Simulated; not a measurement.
# Preparing ScOF (P2_1/c) as a host crystal, part 2 of 4

Aim: the runs on the perfect crystal ScOF (P2_1/c) that a defect calculation needs first.

Plane-wave PAW DFT, LDA; relaxation of the host's cell and atoms; PAW set soft_1 (the session's first sound run).

So far: Set-up; Host cell relaxation.

## (3) Dielectric tensors of the host

The response to a uniform electric field gives the electronic dielectric tensor.

This step: plane-wave PAW DFPT, PBEsol; dielectric tensors, Born charges and zone-centre modes of the host; PAW set soft_1.

Contents of eps/input.yaml:

```yaml
crystal:
  lattice:
    - [5.0914043642, 0.0, -0.0113234788]
    - [0.0, 5.0664242265, 0.0]
    - [-0.8941653333, 0.0, 5.0783432806]
  atoms:
    - { symbol: Sc, position: [0.692512631, 0.4708253463, 0.28819924] }
    - { symbol: Sc, position: [0.307487369, 0.9708253463, 0.21180076] }
    - { symbol: Sc, position: [0.307487369, 0.5291746537, 0.71180076] }
    - { symbol: Sc, position: [0.692512631, 0.0291746537, 0.78819924] }
    - { symbol: O, position: [0.5451607604, 0.7462720139, 0.0119058359] }
    - { symbol: O, position: [0.4548392396, 0.2462720139, 0.4880941641] }
    - { symbol: O, position: [0.4548392396, 0.2537279861, 0.9880941641] }
    - { symbol: O, position: [0.5451607604, 0.7537279861, 0.5119058359] }
    - { symbol: F, position: [0.9428605254, 0.3257282114, 0.6573961634] }
    - { symbol: F, position: [0.0571394746, 0.8257282114, 0.8426038366] }
    - { symbol: F, position: [0.0571394746, 0.6742717886, 0.3426038366] }
    - { symbol: F, position: [0.9428605254, 0.1742717886, 0.1573961634] }
basis:
  ecutwfc: 420
hamiltonian:
  xc: pbesol
  pseudopotentials: { kind: paw, paw: { folder: soft_1 }, xc_functional: pbe }
kpoints:
  mp_grid: { grid: [5, 5, 5] }
scf:
  occupations: { method: fixed }
  max_iter: 100
phonons:
  method: dfpt
  dielectric: true
  rigid_motions: translations
```

Started as:

```
> dft run input.yaml --threads 4 --pin off --max-ram 15073MiB --backend cpu --events-out ev --progress --plain --runs-dir out
```

Numbers of over 12 decimals in the logs are rounded to 6 here.

The log of the run:

```text
[...]
Crystal: 12 atoms, lattice volume = 130.946 Å³
Basis set: ecut = 420 eV, 2551 PW (Γ), exchange–correlation on 72×72×72 points (8 copies of the dense FFT grid, shifted against one another)
Bands: 60, of which v1, the nominal top of the filled ones, is band 48 counted from 1 (47 counted from 0)
Symmetry: 4 space group operations
k-points: 63 of 125 (irreducible under 1 space group operation, time reversal used)
[...]
SCF iter   1: F=—  HF=-13937.191947 eV  |F-HF|=—  |Δ(HF+E_count)|=         —  Δρ=3.26e-1  dr2=1.88e2  ethr=3.10e-3  ⟨swp⟩=5.0  Hψ=13035  notcnv=0  defer=585
[...]
SCF iter  15: F=-13915.011442 eV  HF=-13915.011442 eV  |F-HF|=1.09e-11  |Δ(HF+E_count)|=  1.20e-10  Δρ=6.97e-8  dr2=9.61e-12  ethr=1.00e-12  ⟨swp⟩=15.6  Hψ=22701  notcnv=0
SCF 1 converged in 15 iterations: F = -13915.011442 eV  dr2 = 9.61e-12
[...]
NSCF: frozen V_eff on 9 k-points
DFPT response loops at Γ: preconditioner auto → none (the input reference at scf.mixing.eps_inf says where Resta's filter doesn't serve); β = 0.50; Broyden in place of MSR1
SCF converged after 15 iterations
Free energy (F): -13915.011442 eV
[...]
Internal energy: -13915.011442 eV  (E = F + TS)
E sigma→0 (E₀):  -13915.011442 eV
Fermi energy:    7.787896 eV
[...]
--- Band table (eV; the first three rows and the last of 63) ---
[...]
[... further k-points left out ...]
--- Phonons (Γ-DFPT): 9 representative perturbations + reference, on 63 of 125 k-points (Σ response iterations 36) ---
  k mesh reduced under 1 symmetry operation, with k and −k counted as one. Each operation leaves every solved perturbation unchanged. A smaller set is not considered because the run solves the response to a homogeneous field
  ASR residual: 3.960e-5 → 0.000e0 eV/Å²; symmetrization residual: 1.535e-6 eV/Å²
  ASR residual per site (eV/Å²): 3.06e-5 3.06e-5 3.06e-5 3.06e-5 3.11e-5 3.11e-5 3.11e-5 3.11e-5 3.96e-5 3.96e-5 3.96e-5 3.96e-5
  Γ frequencies (cm⁻¹): 0.00 0.00 0.00 66.32 162.85 169.56 223.48 233.65 246.73 246.99 269.86 277.90 278.45 281.23 283.03 321.23 331.30 340.34 344.01 347.72 354.48 377.66 406.63 421.97 432.72 434.56 443.15 451.33 472.19 474.81 479.17 571.63 584.06 603.52 [...]
  ε∞ (high-frequency dielectric tensor):
        3.347440    -0.000000    -0.086049
       -0.000000     4.068385    -0.000000
       -0.086050    -0.000000     3.972461
  ε⁰ (static dielectric tensor: ions relaxed, cell fixed):
        8.550344     0.000000    -0.756678
        0.000000    13.836857     0.000000
       -0.756678     0.000000    12.780273
  ε⁰ − ε∞ (ionic part):
        5.202905     0.000000    -0.670628
        0.000000     9.768472     0.000000
       -0.670628     0.000000     8.807812
  softest optical mode at Γ: 66.32 cm⁻¹; the repairs (sum rule, projections) moved no ω² at Γ by more than (1.41 cm⁻¹)²
  Born effective charges Z* (e; rows j = field, columns β = displacement):
    site 0:
         3.24958   -0.10829   -0.05552
         0.04231    3.99479    0.02836
        -0.06632    0.09716    3.78922
    site 1:
         3.24958    0.10829   -0.05552
        -0.04231    3.99479   -0.02836
        -0.06632   -0.09716    3.78922
    site 2:
         3.24958   -0.10829   -0.05552
         0.04231    3.99479    0.02836
        -0.06632    0.09716    3.78922
    site 3:
         3.24958    0.10829   -0.05552
        -0.04231    3.99479   -0.02836
        -0.06632   -0.09716    3.78922
    site 4:
        -1.49661   -0.01593    0.22640
         0.05624   -2.76440    0.16804
         0.22028    0.33234   -2.67789
    site 5:
        -1.49661    0.01593    0.22640
        -0.05624   -2.76440   -0.16804
         0.22028   -0.33234   -2.67789
    site 6:
        -1.49661   -0.01593    0.22640
         0.05624   -2.76440    0.16804
         0.22028    0.33234   -2.67789
    site 7:
        -1.49661    0.01593    0.22640
        -0.05624   -2.76440   -0.16804
         0.22028   -0.33234   -2.67789
    site 8:
        -1.75297   -0.50247   -0.17088
        -0.49763   -1.23039    0.26865
        -0.15396    0.25752   -1.11132
    site 9:
        -1.75297    0.50247   -0.17088
         0.49763   -1.23039   -0.26865
        -0.15396   -0.25752   -1.11132
    site 10:
        -1.75297   -0.50247   -0.17088
[...]
site 11:
[...]
Z* charge neutrality: 6.568e-5 e pre-enforcement
  k-mesh period / interband length: 25.3 Å / 1.20 Å = 21.14 at k = (0.0000, 0.0000, 0.0000), direct gap 4.906 eV — 14 or more, which is no proof of convergence
  optical modes at Γ without the LO–TO term, one row a degenerate level:
      ω (cm⁻¹)  modes    IR ((D/Å)²/amu)
[...]
optical modes at Γ + LO–TO along q̂ = [1.0000, 0.0000, 0.0000]:
      ω (cm⁻¹)  modes    IR ((D/Å)²/amu)
[...]
optical modes at Γ + LO–TO along q̂ = [0.0000, 1.0000, 0.0000]:
      ω (cm⁻¹)  modes    IR ((D/Å)²/amu)
[...]
optical modes at Γ + LO–TO along q̂ = [0.0000, 0.0000, 1.0000]:
      ω (cm⁻¹)  modes    IR ((D/Å)²/amu)
[...]
432.72      1             0.0000
        434.56      1             0.0000
        451.33      1             4.2810
        467.18      1             7.4635
        472.19      1             0.0000
        479.17      1             0.0000
        569.12      1             4.8840
        584.06      1             0.0000
        603.52      1             0.0000
        689.58      1             3.0106
        690.74      1             0.0000
        715.11      1            76.8536
```

Wall time 3.7 min (4 threads of Intel Xeon Platinum 8175M at 2.50GHz (Skylake/Cascade Lake), shared host); peak memory 2.4 GiB; 14 min of CPU time.

Electronic dielectric tensor:

```
 3.35  0.00 -0.09
 0.00  4.07  0.00
-0.09  0.00  3.97
```

Static dielectric tensor:

```
 8.55  0.00 -0.76
 0.00 13.84  0.00
-0.76  0.00 12.78
```

The principal values of the electronic dielectric tensor are 3.34, 3.98 and 4.07. The principal values of the static dielectric tensor are 8.42, 12.91 and 13.84.

## (4) Primitive cell on a dense mesh

A dense mesh gives the host's converged energy, against which the supercell's sampling is tested.

This step: plane-wave PAW DFT, LDA; single point of the host's primitive cell on a dense mesh; PAW set soft_1.

dense/input.yaml, as its differences from eps/input.yaml of step 3:

```diff
@@ -20,13 +20,10 @@
   ecutwfc: 420
+  xc_grid: 2
 hamiltonian:
-  xc: pbesol
+  xc: lda
   pseudopotentials: { kind: paw, paw: { folder: soft_1 }, xc_functional: pbe }
 kpoints:
-  mp_grid: { grid: [5, 5, 5] }
+  mp_grid: { grid: [6, 6, 6] }
 scf:
-  occupations: { method: fixed }
-  max_iter: 100
-phonons:
-  method: dfpt
-  dielectric: true
-  rigid_motions: translations
+  occupations: { method: fermi_dirac, width: 0.01 }
+  max_iter: 80
```

The log of the run:

```text
[...]
Crystal: 12 atoms, lattice volume = 130.946 Å³
Basis set: ecut = 420 eV, 2551 PW (Γ), exchange–correlation on 72×72×72 points (8 copies of the dense FFT grid, shifted against one another)
Bands: 60, of which v1, the nominal top of the filled ones, is band 48 counted from 1 (47 counted from 0)
Symmetry: 4 space group operations
[...]
k-points: 80 of 216
[...]
SCF iter   1: F=—  HF=-13800.555643 eV  |F-HF|=—  |Δ(HF+E_count)|=         —  Δρ=3.36e-1  dr2=1.99e2  ethr=3.10e-3  ⟨swp⟩=6.0  Hψ=18023  notcnv=0  defer=17
[...]
SCF iter  11: F=-13777.531290 eV  HF=-13777.531290 eV  |F-HF|=2.57e-9  |Δ(HF+E_count)|=   7.19e-8  Δρ=3.61e-6  dr2=1.50e-8  ethr=1.36e-10  ⟨swp⟩=3.0  Hψ=10363  notcnv=0
SCF 1 converged in 11 iterations: F = -13777.531290 eV  dr2 = 1.50e-8
[...]
SCF converged after 11 iterations
Free energy (F): -13777.531290 eV
[...]
Internal energy: -13777.531290 eV  (E = F + TS)
E sigma→0 (E₀):  -13777.531290 eV
Fermi energy:    9.819866 eV
[...]
```

Elapsed: 11 s, on 4 threads; peak memory 0.82 GiB.

## (5) Self-consistent run

This step: plane-wave PAW DFT, LDA; single point of the defect-free supercell, a test of its k-points; PAW set soft_1.

System of this step: ScOF (P2_1/c). Symmetry: P2_1/c, No. 14, monoclinic system. Conventional cell: a = 5.091 Å, b = 5.066 Å, c = 5.156 Å, α = 90.00°, β = 100.11°, γ = 90.00°. Nearest to Sc lie 4 O at 2.04 to 2.10 Å and 3 F at 2.10 to 2.22 Å. Nearest to O lie 4 Sc at 2.04 to 2.10 Å. F has 3 Sc at 2.10 to 2.22 Å nearest. Farther neighbours and most contacts between anions are not listed.

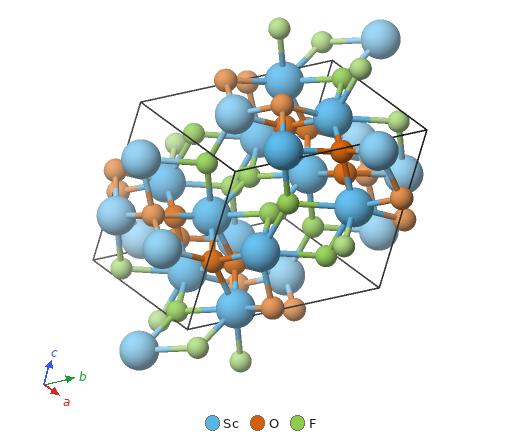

The cell of this step (scandium blue, oxygen orange, fluorine green). Some periodic images of atoms are drawn too.

Contents of pristine.sampling/input.yaml:

```yaml
crystal:
  lattice:
    - [-0.8941653333, 5.0664242265, 5.0783432806]
    - [4.1972390309, 0.0, 5.0670198018]
    - [5.0914043642, 5.0664242265, -0.0113234788]
  atoms:
    - { symbol: Sc, position: [0.0332559776, 0.2549432623, 0.4375693687] }
    - { symbol: Sc, position: [0.5332559776, 0.7549432623, 0.9375693687] }
    - { symbol: Sc, position: [0.4375693687, 0.7742313914, 0.5332559776] }
    - { symbol: Sc, position: [0.9375693687, 0.2742313914, 0.0332559776] }
    - { symbol: Sc, position: [0.4667440224, 0.2450567377, 0.0624306313] }
    - { symbol: Sc, position: [0.9667440224, 0.7450567377, 0.5624306313] }
    - { symbol: Sc, position: [0.0624306313, 0.7257686086, 0.9667440224] }
    - { symbol: Sc, position: [0.5624306313, 0.2257686086, 0.4667440224] }
    - { symbol: O, position: [0.1065085447, 0.9053972912, 0.6397634692] }
    - { symbol: O, position: [0.6065085447, 0.4053972912, 0.1397634692] }
    - { symbol: O, position: [0.1397634692, 0.3483306949, 0.1065085447] }
    - { symbol: O, position: [0.6397634692, 0.8483306949, 0.6065085447] }
    - { symbol: O, position: [0.3934914553, 0.5946027088, 0.8602365308] }
    - { symbol: O, position: [0.8934914553, 0.0946027088, 0.3602365308] }
    - { symbol: O, position: [0.3602365308, 0.1516693051, 0.3934914553] }
    - { symbol: O, position: [0.8602365308, 0.6516693051, 0.8934914553] }
    - { symbol: F, position: [0.0201319247, 0.6372642387, 0.3055962867] }
    - { symbol: F, position: [0.5201319247, 0.1372642387, 0.8055962867] }
    - { symbol: F, position: [0.3055962867, 0.5370075499, 0.5201319247] }
    - { symbol: F, position: [0.8055962867, 0.0370075499, 0.0201319247] }
    - { symbol: F, position: [0.4798680753, 0.8627357613, 0.1944037133] }
    - { symbol: F, position: [0.9798680753, 0.3627357613, 0.6944037133] }
    - { symbol: F, position: [0.1944037133, 0.9629924501, 0.9798680753] }
    - { symbol: F, position: [0.6944037133, 0.4629924501, 0.4798680753] }
basis:
  ecutwfc: 420
  xc_grid: 2
hamiltonian:
  xc: lda
  pseudopotentials: { kind: paw, paw: { folder: soft_1 }, xc_functional: pbe }
kpoints:
  mp_grid: { grid: [1, 1, 1], shift: [0.25, 0.25, 0.25] }
scf:
  occupations: { method: fermi_dirac, width: 0.01 }
  max_iter: 80
```

The log of the run:

```text
[...]
Crystal: 24 atoms, lattice volume = 261.891 Å³
Basis set: ecut = 420 eV, 5067 PW (Γ), exchange–correlation on 100×90×100 points (8 copies of the dense FFT grid, shifted against one another)
Bands: 120, of which v1, the nominal top of the filled ones, is band 96 counted from 1 (95 counted from 0)
Symmetry: 4 space group operations
k-points: 1
[...]
SCF iter   1: F=—  HF=-27600.712346 eV  |F-HF|=—  |Δ(HF+E_count)|=         —  Δρ=3.44e-1  dr2=4.19e2  ethr=3.10e-3  ⟨swp⟩=6.0  Hψ=443  notcnv=0  defer=8
[...]
SCF iter  12: F=-27554.899084 eV  HF=-27554.899084 eV  |F-HF|=1.95e-8  |Δ(HF+E_count)|=   2.88e-8  Δρ=4.61e-6  dr2=4.81e-8  ethr=1.36e-10  ⟨swp⟩=3.0  Hψ=220  notcnv=0
SCF 1 converged in 12 iterations: F = -27554.899084 eV  dr2 = 4.81e-8
[...]
SCF converged after 12 iterations
Free energy (F): -27554.899084 eV
[...]
Internal energy: -27554.899084 eV  (E = F + TS)
E sigma→0 (E₀):  -27554.899084 eV
Fermi energy:    9.763881 eV
[...]
```

Wall time 1.3 s (4 threads); peak memory 0.54 GiB; 4 s of CPU time.

This step gave:

```
energy over dense mesh : 0.006812 eV/atom
```

[end of part 2 of 4]

[Logs are printed without paths, hosts, clocks, repeated set-up lines and the standing remarks that a program may print on its own settings, such as how far it seeks lower states.]

[Hosts, paths, dates, database ids (printed as entryN), source tags and the programs' standing remarks are cut or masked in the printed files.]

[Runs of the host that timed out are not shown.]

[For some hosts the program warned that the k-mesh of the response run may be too coarse for force constants and the static dielectric constant; such warnings are not always shown.]
